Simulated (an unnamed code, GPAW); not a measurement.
# WI2O2 sheet: optical absorption

A sheet has no bulk dielectric constant, so the results for WI2O2 are given per area. The cell is first relaxed with the unnamed code.

Main program and level: GPAW 26.7.0; DFT, PBE, plane-wave PAW (GPAW data sets), scalar-relativistic, RPA, optical limit.

## (1) Starting point

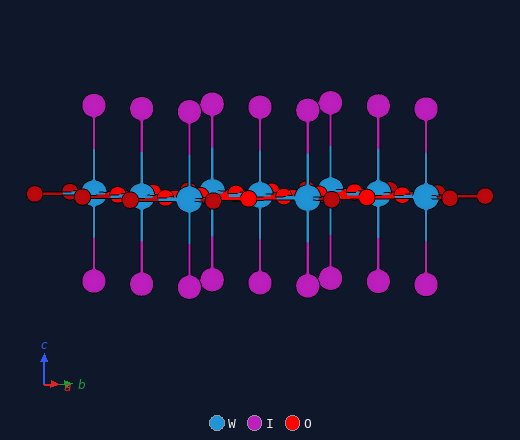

The starting structure, seen from the side, with the c axis up (tungsten blue, iodine pink, oxygen red). 2×2×1 cells are drawn. Some periodic images of atoms are drawn too.

The cell holds 5 atoms: 1 W, 2 I and 2 O. Its edges and angles: a = 3.748 Å, b = 3.905 Å, c = 34.490 Å, α = 90.0°, β = 90.0°, γ = 90.0°. It derives from WI2O2. One layer cut from layered WI2O2. Vacuum lies along c. The height across the vacuum is the one that the program set for its solve, not the one typed.

## (2) Relaxation

Spectra hang on bond lengths, so the cell is first brought to its minimum.

This step: DFT, PBE, plane-wave PAW, default files, scalar-relativistic, relaxation (unnamed code).

The input, input.yaml:

```yaml
crystal:
  lattice:
    - [3.7484, 0.0, 0.0]
    - [0.0, 3.9049, 0.0]
    - [0.0, 0.0, 21.34500075]
  atoms:
    - { symbol: W, position: [0.0, 0.0, 0.5] }
    - { symbol: I, position: [0.0, 0.0, 0.62520498] }
    - { symbol: I, position: [0.0, 0.0, 0.37479502] }
    - { symbol: O, position: [0.5, 0.0, 0.5] }
    - { symbol: O, position: [0.0, 0.5, 0.5] }
  periodic: [true, true, false]
kpoints:
  mp_grid: { grid: [6, 6, 1] }
scf:
  occupations: { method: fermi_dirac, width: 0.05 }
hamiltonian:
  xc: pbe
output:
  forces: true
  stress: true
relax:
  f_tol: 0.02
  max_steps: 50
  cell: {}
```

Launch:

```
> dft run input.yaml --threads 1 --pin off --max-ram 4096MiB --backend cpu --events-out ev --progress --plain --runs-dir out
```

Numbers of over 12 decimals in the logs are rounded to 6 here.

The program printed:

```text
Warning: crystal.periodic: the lattice vector that does not repeat stood 0.000° off the slab's normal, 21.345 Å along it as the deck builds it. The run solves the slab on a vector along the normal, 34.490 Å long, with every atom where it was (on the deck's vector they left 16.00 Å outside them, and the widest stretch free of ions among them is 2.67 Å). A fractional position that the run reports is one of the run's ce [...]
crystal.periodic: the lattice vector that does not repeat stood 0.000° off the slab's normal, 21.345 Å along it as the deck builds it. The run solves the slab on a vector along the normal, 34.490 Å long, with every atom where it was (on the deck's vector they left 16.00 Å outside them, and the widest stretch free of ions among them is 2.67 Å). A fractional position that the run reports is one of the run's cell, which [...]
Engine: dft, aarch64-unknown-linux-gnu
Pseudopotentials: kind: paw
Pseudopotential: W, paw, valence charge 14, recommended cutoff 420 eV (normal), W.paw
Pseudopotential: I, paw, valence charge 17, recommended cutoff 420 eV (normal), I.paw
Pseudopotential: O, paw, valence charge 6, recommended cutoff 420 eV (normal), O.paw
Functional definition: PBE
  parameter kappa = 0.804
  parameter beta = 0.066725
  exchange = pbe_x(kappa = kappa, mu = beta*pi^2/3)
  correlation = pbe_c(beta = beta)
Crystal: 5 atoms, lattice volume = 504.835 Å³
Basis set: ecut = 420 eV, 9839 PW (Γ), exchange–correlation on 54×54×480 points (8 copies of the dense FFT grid, shifted against one another)
Bands: 36, of which v1, the nominal top of the filled ones, is band 30 counted from 1 (29 counted from 0)
Symmetry: 8 space group operations
Space group: Pmmm (ITA 47), of the structure as read, at distance tolerance 8.0e-5 Å
k-points: 16 of 36
Non-local potential: W, projectors of the file, l = 0: 3, l = 1: 2, l = 2: 2, l = 3: 1
Non-local potential: I, projectors of the file, l = 0: 2, l = 1: 2, l = 2: 2, l = 3: 2
Non-local potential: O, projectors of the file, l = 0: 2, l = 1: 2, l = 2: 1
PAW form: soft (Blöchl's): semilocal exchange-correlation on the pseudo side does not see the compensation charge
PAW one-centre angular grid: W, 590 points (default); XC on 64 Gauss nodes
PAW one-centre angular grid: I, 590 points (default); XC on 64 Gauss nodes
PAW one-centre angular grid: O, 110 points (default); XC on 64 Gauss nodes
Initial density: superposition of atomic densities (neutral atoms: chi_scale 0, normalization atom), corrected by the library's trained network
Initial wavefunctions: pseudopotential atomic-orbital guess
Functional: x = pbe(κ = 0.804, μ = 0.219515), c = pbe(β = 0.066725)
SCF iter   1: F=—  HF=-26546.750918 eV  |F-HF|=—  |Δ(HF+E_count)|=         —  Δρ=2.74e-3  dr2=2.51e-1  ethr=1.77e-3  ⟨swp⟩=14.5  Hψ=3624  notcnv=0  defer=1
preconditioner: auto → LDOS  [metal: Δε(μ)=0.070 eV  Ē_g=8.117 eV  σ=0.050 eV  W_gap=0.31  n_scr=64 (ndim 8)  ℏωp=8.7 eV  f_vac=0.739  D(μ)=0.72/eV (n_scr^D=4)  β→1.0]
SCF iter   2: F=—  HF=-26547.141901 eV  |F-HF|=—  |Δ(HF+E_count)|=   3.91e-1  Δρ=1.29e-2  dr2=5.14e0  ethr=4.18e-4  ⟨swp⟩=5.9  Hψ=1553  notcnv=0  defer=16  recentre
SCF iter   3: F=—  HF=-26546.727957 eV  |F-HF|=—  |Δ(HF+E_count)|=   4.14e-1  Δρ=1.52e-3  dr2=5.14e-2  ethr=4.18e-4  ⟨swp⟩=6.5  Hψ=1717  notcnv=0  defer=11
SCF iter   4: F=—  HF=-26546.721626 eV  |F-HF|=—  |Δ(HF+E_count)|=   6.33e-3  Δρ=5.53e-4  dr2=4.30e-3  ethr=8.57e-5  ⟨swp⟩=2.8  Hψ=866  notcnv=0  defer=16
SCF iter   5: F=—  HF=-26546.720998 eV  |F-HF|=—  |Δ(HF+E_count)|=   6.28e-4  Δρ=3.91e-4  dr2=7.98e-4  ethr=7.16e-6  ⟨swp⟩=3.2  Hψ=1102  notcnv=0  defer=16
SCF iter   6: F=—  HF=-26546.720857 eV  |F-HF|=—  |Δ(HF+E_count)|=   1.41e-4  Δρ=7.87e-5  dr2=5.67e-5  ethr=1.33e-6  ⟨swp⟩=2.6  Hψ=853  notcnv=0  defer=16
SCF iter   7: F=—  HF=-26546.720155 eV  |F-HF|=—  |Δ(HF+E_count)|=   7.02e-4  Δρ=4.58e-5  dr2=6.84e-6  ethr=9.45e-8  ⟨swp⟩=2.9  Hψ=1086  notcnv=0  defer=16
SCF iter   8: F=—  HF=-26546.720155 eV  |F-HF|=—  |Δ(HF+E_count)|=   3.43e-7  Δρ=2.19e-5  dr2=1.11e-6  ethr=1.14e-8  ⟨swp⟩=2.9  Hψ=934  notcnv=0  defer=16
SCF iter   9: F=—  HF=-26546.720155 eV  |F-HF|=—  |Δ(HF+E_count)|=   4.35e-7  Δρ=5.71e-6  dr2=2.01e-7  ethr=1.85e-9  ⟨swp⟩=3.0  Hψ=1194  notcnv=0  defer=16
SCF iter  10: F=-26546.720156 eV  HF=-26546.720156 eV  |F-HF|=1.37e-8  |Δ(HF+E_count)|=   6.89e-8  Δρ=1.76e-6  dr2=1.51e-8  ethr=1.67e-10  ⟨swp⟩=6.4  Hψ=2290  notcnv=0
SCF 1 converged in 10 iterations: F = -26546.720156 eV  dr2 = 1.51e-8
  greatest PAW one-centre occupation: 1.000 electrons in one spin orbital (limit 2), on the W atom at site 0 (counted from 0), in its partial waves of l = 0
relax step   1: F+E_penalty+E_count = -26546.72015554 eV  Δ(F+E_penalty+E_count) = +0.000e0 eV  max|allowed force component| = 5.165e-1 eV/Å  Δτ_max = 0.0000 Å  P = +0.232 N/m  Ω = 504.835 Å³  fix = [c, alpha, beta]  reactions: c +0.000 N/m  (10 SCF iters, dr2 threshold 1.00e-7 eV, accepted)
Crystal: 5 atoms, lattice volume = 503.981 Å³
Initial density: handed on by an earlier stage of this run
Initial wavefunctions: those handed on with the density
iter 1 solved again at ethr=1.90e-4 eV; its pass at ethr=3.10e-3 eV (dr2=1.14e-1 eV) is discarded
SCF iter   1: F=—  HF=-26546.821518 eV  |F-HF|=—  |Δ(HF+E_count)|=         —  Δρ=3.11e-3  dr2=1.13e-1  ethr=1.90e-4  ⟨swp⟩=3.1  Hψ=4025  notcnv=0
preconditioner: auto → LDOS  [insulator: Δε(μ)=0.496 eV  Ē_g=8.015 eV  σ=0.050 eV  W_gap=0.58  n_scr=64 (ndim 8)  ℏωp=8.8 eV  f_vac=0.732  D(μ)=0.82/eV (n_scr^D=4)  ε∞_Penn≈2.2  β→1.0]
SCF iter   2: F=—  HF=-26546.933733 eV  |F-HF|=—  |Δ(HF+E_count)|=   1.12e-1  Δρ=7.82e-3  dr2=1.70e0  ethr=1.88e-4  ⟨swp⟩=6.2  Hψ=1878  notcnv=0  defer=2  recentre
SCF iter   3: F=—  HF=-26546.811073 eV  |F-HF|=—  |Δ(HF+E_count)|=   1.23e-1  Δρ=1.65e-3  dr2=2.87e-2  ethr=1.88e-4  ⟨swp⟩=6.1  Hψ=1778  notcnv=0  defer=16
SCF iter   4: F=—  HF=-26546.808595 eV  |F-HF|=—  |Δ(HF+E_count)|=   2.48e-3  Δρ=7.60e-4  dr2=3.01e-3  ethr=4.79e-5  ⟨swp⟩=2.1  Hψ=727  notcnv=0  defer=16
SCF iter   5: F=—  HF=-26546.807922 eV  |F-HF|=—  |Δ(HF+E_count)|=   6.72e-4  Δρ=1.73e-4  dr2=1.49e-4  ethr=5.01e-6  ⟨swp⟩=3.0  Hψ=979  notcnv=0  defer=16
SCF iter   6: F=—  HF=-26546.807199 eV  |F-HF|=—  |Δ(HF+E_count)|=   7.24e-4  Δρ=5.57e-5  dr2=2.86e-5  ethr=2.49e-7  ⟨swp⟩=3.1  Hψ=1141  notcnv=0  defer=16
SCF iter   7: F=—  HF=-26546.807201 eV  |F-HF|=—  |Δ(HF+E_count)|=   1.98e-6  Δρ=1.83e-5  dr2=1.96e-6  ethr=4.77e-8  ⟨swp⟩=2.3  Hψ=773  notcnv=0  defer=16
SCF iter   8: F=-26546.807201 eV  HF=-26546.807202 eV  |F-HF|=1.78e-7  |Δ(HF+E_count)|=   1.00e-6  Δρ=8.07e-6  dr2=3.08e-7  ethr=8.33e-10  ⟨swp⟩=7.0  Hψ=2510  notcnv=0
SCF 2 converged in 8 iterations: F = -26546.807201 eV  dr2 = 3.08e-7
relax step   2: F+E_penalty+E_count = -26546.80720146 eV  Δ(F+E_penalty+E_count) = -8.705e-2 eV  max|allowed force component| = 3.909e-1 eV/Å  Δτ_max = 0.0956 Å  P = -0.312 N/m  Ω = 503.981 Å³  energy of the carried Pulay correction = +2.685e-4 eV  fix = [c, alpha, beta]  reactions: c +0.000 N/m  (8 SCF iters, dr2 threshold 5.00e-7 eV, accepted)
Crystal: 5 atoms, lattice volume = 503.206 Å³
Basis set: ecut = 420 eV, 9803 PW (Γ), exchange–correlation on 54×54×480 points (8 copies of the dense FFT grid, shifted against one another)
iter 1 solved again at ethr=2.84e-5 eV; its pass at ethr=3.10e-3 eV (dr2=1.70e-2 eV) is discarded
SCF iter   1: F=—  HF=-26546.833201 eV  |F-HF|=—  |Δ(HF+E_count)|=         —  Δρ=1.22e-3  dr2=1.82e-2  ethr=2.84e-5  ⟨swp⟩=2.5  Hψ=3584  notcnv=0
preconditioner: auto → LDOS  [insulator: Δε(μ)=0.392 eV  Ē_g=8.061 eV  σ=0.050 eV  W_gap=0.66  n_scr=64 (ndim 8)  ℏωp=8.8 eV  f_vac=0.735  D(μ)=0.84/eV (n_scr^D=6)  ε∞_Penn≈2.2  β→1.0]
SCF iter   2: F=—  HF=-26546.843341 eV  |F-HF|=—  |Δ(HF+E_count)|=   1.01e-2  Δρ=2.03e-3  dr2=1.01e-1  ethr=2.84e-5  ⟨swp⟩=3.6  Hψ=1387  notcnv=0  recentre
SCF iter   3: F=—  HF=-26546.831315 eV  |F-HF|=—  |Δ(HF+E_count)|=   1.20e-2  Δρ=4.94e-4  dr2=2.70e-3  ethr=2.84e-5  ⟨swp⟩=4.8  Hψ=1554  notcnv=0  defer=11
SCF iter   4: F=—  HF=-26546.831068 eV  |F-HF|=—  |Δ(HF+E_count)|=   2.46e-4  Δρ=2.17e-4  dr2=2.23e-4  ethr=4.50e-6  ⟨swp⟩=2.2  Hψ=815  notcnv=0  defer=11
SCF iter   5: F=—  HF=-26546.830304 eV  |F-HF|=—  |Δ(HF+E_count)|=   7.64e-4  Δρ=3.28e-5  dr2=2.46e-6  ethr=3.72e-7  ⟨swp⟩=2.9  Hψ=926  notcnv=0  defer=11
SCF iter   6: F=-26546.830307 eV  HF=-26546.830307 eV  |F-HF|=1.55e-7  |Δ(HF+E_count)|=   2.64e-6  Δρ=1.00e-5  dr2=2.51e-7  ethr=8.33e-10  ⟨swp⟩=7.8  Hψ=2853  notcnv=0
SCF 3 converged in 6 iterations: F = -26546.830307 eV  dr2 = 2.51e-7
relax step   3: F+E_penalty+E_count = -26546.83030670 eV  Δ(F+E_penalty+E_count) = -2.311e-2 eV  max|allowed force component| = 5.220e-2 eV/Å  Δτ_max = 0.0398 Å  P = +0.035 N/m  Ω = 503.206 Å³  energy of the carried Pulay correction = +5.124e-4 eV  fix = [c, alpha, beta]  reactions: c +0.000 N/m  (6 SCF iters, dr2 threshold 5.00e-7 eV, accepted)
[...]
relax step   4: F+E_penalty+E_count = -26546.83057434 eV  Δ(F+E_penalty+E_count) = -2.676e-4 eV  max|allowed force component| = 8.877e-4 eV/Å  Δτ_max = 0.0056 Å  P = +0.002 N/m  Ω = 503.406 Å³  energy of the carried Pulay correction = +4.494e-4 eV  fix = [c, alpha, beta]  reactions: c +0.000 N/m  (5 SCF iters, dr2 threshold 1.70e-7 eV, accepted)
[...]
relax step   5: F+E_penalty+E_count = -26546.83090700 eV  Δ(F+E_penalty+E_count) = -3.327e-4 eV  max|allowed force component| = 9.403e-4 eV/Å  Δτ_max = 0.0000 Å  P = +0.005 N/m  Ω = 503.406 Å³  fix = [c, alpha, beta]  reactions: c +0.000 N/m  stress off target by 5.16e-2 N/m on what of the cell is left free  SCF on the basis re-selected at this cell (its energy is not comparable with the rows above)  (9 SCF iters)
[...]
relax step   6: F+E_penalty+E_count = -26546.83090982 eV  Δ(F+E_penalty+E_count) = -2.822e-6 eV  max|allowed force component| = 9.979e-6 eV/Å  Δτ_max = 0.0001 Å  P = +0.001 N/m  Ω = 503.425 Å³  energy of the carried Pulay correction = -6.027e-6 eV  fix = [c, alpha, beta]  reactions: c +0.000 N/m  (6 SCF iters, dr2 threshold 2.83e-9 eV, accepted)
iter 1 solved again at ethr=7.37e-7 eV; its pass at ethr=3.10e-3 eV (dr2=4.42e-4 eV) is discarded
SCF iter   1: F=—  HF=-26546.831241 eV  |F-HF|=—  |Δ(HF+E_count)|=         —  Δρ=2.43e-5  dr2=1.93e-7  ethr=7.37e-7  ⟨swp⟩=5.3  Hψ=5520  notcnv=0
eigensolver tolerance schedule: the retry pair's looser diagonalisation over-reported the residual by 2285.80 of it (diagonalisation noise at 1.19 of the residual, at the tolerance the schedule requests for it); recorded, not acted on — ethr = c·dr2/N_el stays at c = 1.0e-1
preconditioner: auto → LDOS  [insulator: Δε(μ)=0.462 eV  Ē_g=8.069 eV  σ=0.050 eV  W_gap=0.67  n_scr=64 (ndim 8)  ℏωp=8.8 eV  f_vac=0.735  D(μ)=0.84/eV (n_scr^D=6)  ε∞_Penn≈2.2  β→1.0]
SCF iter   2: F=—  HF=-26546.830927 eV  |F-HF|=—  |Δ(HF+E_count)|=   3.14e-4  Δρ=1.69e-5  dr2=1.31e-6  ethr=3.22e-10  ⟨swp⟩=5.4  Hψ=2049  notcnv=0
SCF iter   3: F=—  HF=-26546.830927 eV  |F-HF|=—  |Δ(HF+E_count)|=   2.29e-7  Δρ=5.63e-6  dr2=6.32e-8  ethr=3.22e-10  ⟨swp⟩=3.1  Hψ=1049  notcnv=0
SCF iter   4: F=—  HF=-26546.830919 eV  |F-HF|=—  |Δ(HF+E_count)|=   7.89e-6  Δρ=2.97e-6  dr2=2.20e-8  ethr=1.05e-10  ⟨swp⟩=2.8  Hψ=923  notcnv=0
SCF iter   5: F=—  HF=-26546.830926 eV  |F-HF|=—  |Δ(HF+E_count)|=   7.83e-6  Δρ=1.56e-6  dr2=4.96e-8  ethr=3.66e-11  ⟨swp⟩=3.0  Hψ=924  notcnv=0
SCF iter   6: F=—  HF=-26546.830926 eV  |F-HF|=—  |Δ(HF+E_count)|=  4.22e-10  Δρ=2.12e-7  dr2=4.41e-10  ethr=3.66e-11  ⟨swp⟩=2.5  Hψ=704  notcnv=0
SCF iter   7: F=—  HF=-26546.830927 eV  |F-HF|=—  |Δ(HF+E_count)|=   7.17e-8  Δρ=9.84e-8  dr2=3.12e-11  ethr=1.00e-12  ⟨swp⟩=3.6  Hψ=1270  notcnv=0
SCF iter   8: F=-26546.830927 eV  HF=-26546.830927 eV  |F-HF|=1.67e-10  |Δ(HF+E_count)|=   1.94e-9  Δρ=2.54e-8  dr2=1.17e-12  ethr=1.00e-12  ⟨swp⟩=9.4  Hψ=3304  notcnv=0
SCF 7 converged in 8 iterations: F = -26546.830927 eV  dr2 = 1.17e-12
relax step   7: F+E_penalty+E_count = -26546.83092657 eV  Δ(F+E_penalty+E_count) = -1.675e-5 eV  max|allowed force component| = 7.225e-6 eV/Å  Δτ_max = 0.0000 Å  P = +0.001 N/m  Ω = 503.425 Å³  fix = [c, alpha, beta]  reactions: c +0.000 N/m  stress off target by 2.53e-3 N/m on what of the cell is left free  SCF on the basis re-selected at this cell (its energy is not comparable with the rows above)  (8 SCF iters)
basis re-selected at this cell: Δ(F+E_penalty+E_count) = -1.675e-5 eV, ΔP = +0.000 N/m vs the last step (what re-selecting the basis moved, of the pressure what is left beyond the Pulay correction that the steps carried, after the strain that the cell walked since its last selection, with what the two solves' SCF thresholds leave and, on support functions, any second-order correction that the steps lacked; it is no m [...]
SCF converged after 8 iterations
Free energy (F): -26546.830927 eV
Harris-Foulkes:  -26546.830927 eV  (|F-HF|=1.67e-10)
Internal energy: -26546.823977 eV  (E = F + TS)
E sigma→0 (E₀):  -26546.827452 eV
Entropy (-TS):   -0.006949 eV (-1.390 meV/atom)
Fermi energy:    -5.220925 eV
--- Per-component energies (eV) ---
  E_band       = -1806.227878
  E_kinetic    = 1170.454158
  E_local      = -144636.529569  (includes V_loc(G=0)·N_el)
  E_nonlocal   = -87.857499
  E_hartree    = 71726.305085
  E_xc         = -666.448761
  E_vxc        = -678.473151  (∫ρ·V_xc dr)
  E_paw        = -18509.125120  (= ΣΔE_a)
  E_vpaw       = -1026.437070  (= ΣTr[D̂ρ^β])
  E_aug_tail   = 0.004889  (compensation charges beyond the density's cutoff)
  E_ewald      = 64456.372841
  E_smearing   = -0.006949  (= −TS)
  E_closure    = 0.000000  (closes the sum)
  Σ components = -26546.830927   (vs F -26546.830927, Δ=0.00e0)
--- Forces (eV/Å), atoms counted from 1 ---
  atom   1  W     -0.00000000     0.00000000     0.00000000
  atom   2  I      0.00000000     0.00000000     0.00000722
  atom   3  I      0.00000000     0.00000000    -0.00000722
  atom   4  O      0.00000000     0.00000000     0.00000000
  atom   5  O     -0.00000000     0.00000000     0.00000000
  max |Σ_I F_I| component: 1.58e-29 eV/Å
--- 2D stress c σ (N/m, compression-positive) ---
        0.002526       0.000000       0.000000
        0.000000      -0.001241       0.000000
        0.000000       0.000000       0.000000
  P = ½ c Tr σ = 0.0006 N/m
--- Relaxed structure (5 steps of the walk, 5 accepted, 2 SCFs on fresh bases) ---
  F+E_penalty+E_count = -26546.83092657 eV   max|allowed force component| = 7.225e-6 eV/Å   (the final SCF, on the basis selected at the relaxed cell)
  cell:  # Å, volume = 503.4254 Å³
    - [3.820474, 0.0, 0.0]
    - [0.0, 3.820539, 0.0]
    - [0.0, 0.0, 34.490002]
  atoms:
    - { symbol: W, position: [0, 0.0, 0.309438] }
    - { symbol: I, position: [0, 0.0, 0.388373] }
    - { symbol: I, position: [0, 0.0, 0.230502] }
    - { symbol: O, position: [0.5, 0.0, 0.309438] }
    - { symbol: O, position: [0, 0.500000, 0.309438] }
```

Wall time 2.2 min (1 thread of Arm Neoverse V1, shared host); peak memory 0.72 GiB.

With the open boundary the program solves in a cell lengthened to 34.5 Å along the normal; volumes below are of that cell.

Relaxation path:

| step | energy less that of the first step (eV) | largest force component (eV/Å) | volume (Å³) |
| --- | --- | --- | --- |
| 1 | 0.0000 | 0.5165 | 504.83 |
| 2 | -0.0870 | 0.3909 | 503.98 |
| 3 | -0.1102 | 0.0522 | 503.21 |
| 4 | -0.1104 | 0.0009 | 503.41 |
| 5* | -0.1108 | 0.0009 | 503.41 |
| 6 | -0.1108 | 0.0000 | 503.43 |
| 7* | -0.1108 | 0.0000 | 503.43 |

Relaxation steps marked * repeat the geometry before them on a plane-wave basis chosen anew for their cell, so energy and pressure can jump there.

The run keeps the 8 symmetry operations that it works with, so distortions that break them were not tested.

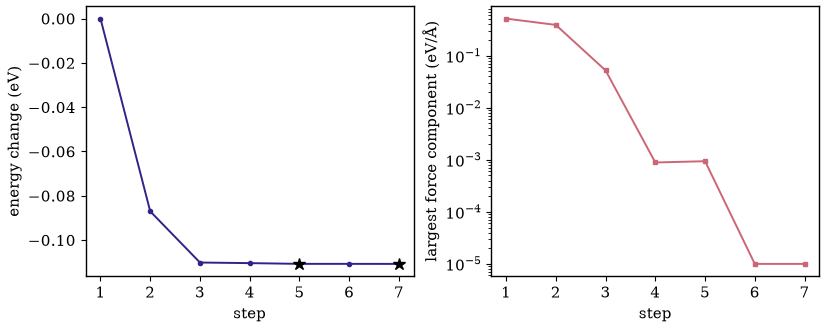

Energy and largest force along the relaxation. Stars mark steps on a basis chosen anew.

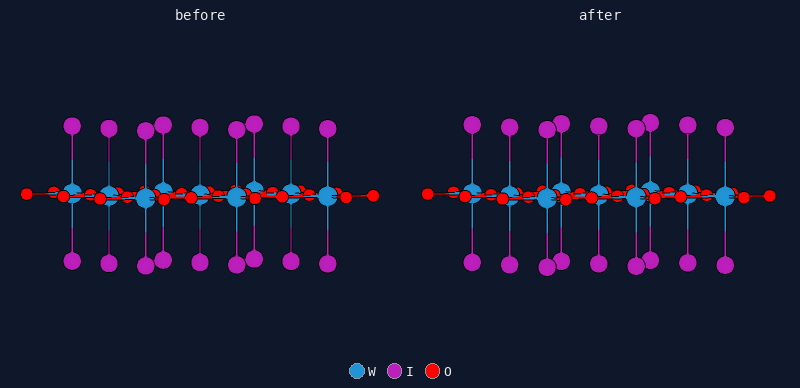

Before and after, at one scale.

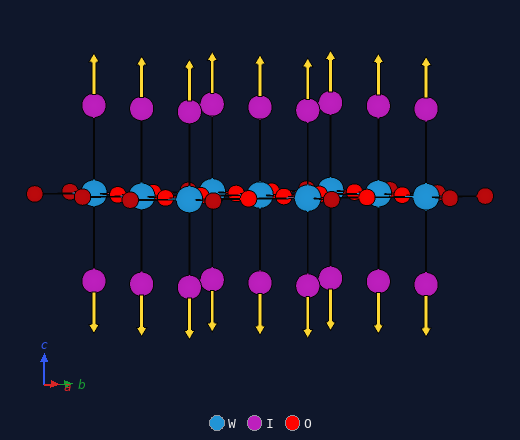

Displacements in the relaxation, exaggerated, measured against the changing cell; the longest in the cell stands for 0.05 Å. 2×2×1 cells are drawn. Some periodic images of atoms are drawn too.

| cell as run | before | after | change |
| --- | --- | --- | --- |
| a (Å) | 3.748 | 3.820 | +1.9 % |
| b (Å) | 3.905 | 3.821 | -2.2 % |

The atoms that moved most (Å, along periodic axes as changes of fractional coordinates times the final cell, across vacuum about the mean position):

| atom | dx | dy | dz | length |
| --- | --- | --- | --- | --- |
| I2 | 0.000 | 0.000 | 0.050 | 0.050 |
| I3 | 0.000 | 0.000 | -0.050 | 0.050 |

The relaxed structure:

```xyz
5
Lattice="3.8205 0.0000 0.0000 0.0000 3.8205 0.0000 0.0000 0.0000 34.4900" Properties=species:S:1:pos:R:3
W     0.0000    0.0000   10.6725
I     0.0000    0.0000   13.3950
I     0.0000    0.0000    7.9500
O     1.9102    0.0000   10.6725
O     0.0000    1.9103   10.6725
```

(Part 1 of 2 ends here.)

[Machine, clock and banner lines and Python warnings are left out of the logs.]

[Logs are printed without paths, hosts, clocks, repeated set-up lines and the standing remarks that a program may print on its own settings, such as how far it seeks lower states.]

[Hosts, paths, dates, database ids (printed as entryN), source tags and the programs' standing remarks are cut or masked in the printed files.]
